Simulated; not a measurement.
# NdSb: what the fields show

Input

```
crystal:
  lattice:
    - [4.0255875629, 0.0, 0.0]
    - [0.0, 4.0255875629, 0.0]
    - [0.0, 0.0, 3.3803626011]
  atoms:
    - { symbol: Nd, position: [0.0, 0.0, 0.0], spin: 3.0 }
    - { symbol: Sb, position: [0.5, 0.5, 0.5] }
hamiltonian:
  xc: pbe
  pseudopotentials: { kind: paw }
magnetization:
  spin_polarized: true
kpoints:
  mp_grid: { grid: [7, 7, 8] }
scf:
  occupations: { method: fermi_dirac, width: 0.05 }
output:
  forces: true
  stress: true
  eigenvalues: true
  write_density: true
  write_potential: true
  elf: true
  volumetric_format: npy
```

Command:

```sh
dft run input.yaml --threads 2 --pin off --max-ram 5120MiB --backend cpu --events-out ev --progress --plain --runs-dir out
```

Below, planes, directions and counts refer to the conventional cell (a = 4.03 Å, b = 4.03 Å, c = 3.38 Å, α = 90.00°, β = 90.00°, γ = 90.00°).

Space group P4/mmm; a structure from a database of computed crystals, not necessarily the ambient phase; computed pressure about 4 GPa in this cell; the SCF solution may not be the lowest one; no Hubbard U on the f states and no spin–orbit coupling; the program warned that a lower state may break the symmetry and an open shell was started evenly filled; spin-polarised.

All numbers below come from an electronic-structure code, Kohn-Sham DFT of a periodic cell, PBE, built-in PAW.

In a PAW calculation such maps are meaningful between the atoms, not at the nuclei.

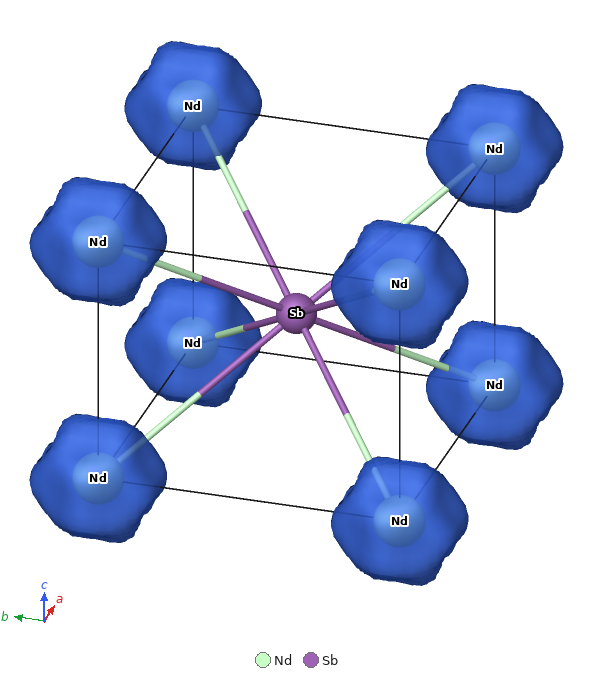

Figure 1. Isosurfaces of the spin density at +0.3 (blue) and −0.3 e/Å³ (red), seen at an oblique angle. Sticks mark near contacts.

Where is the spin, and how is it ordered?

Answer. The spin density sits on Nd: +3.5 μB in one cell of 2 atoms, with smaller moments on Sb (up to −0.08 μB): parallel moments, as they must be, since the calculation's own cell holds one magnetic site. The cell of the calculation (2 atoms) carries 3.6 μB of net spin moment. Only one sign reaches the isovalue.

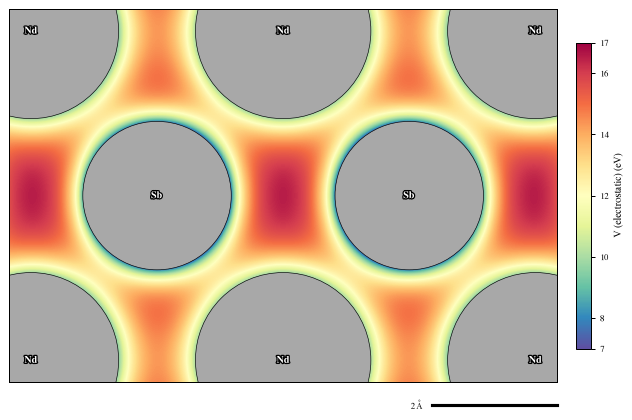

Figure 2. Electrostatic potential energy of an electron on the (011̄) plane of the conventional cell. Grey discs cover the atomic cores.

What do the fields say about this system?

Answer. Atoms in the plane: Nd and Sb. Outside the cores the potential energy rises away from the atoms and is highest about 2.0 Å from the nearest atoms; its zero is arbitrary.

The PBE single point behind this (2 atoms in its input) took 84 s (wall time) on 2 threads of AMD EPYC (Zen 3), with a peak memory of 0.46 GiB. The host was shared, and the program was a development build.
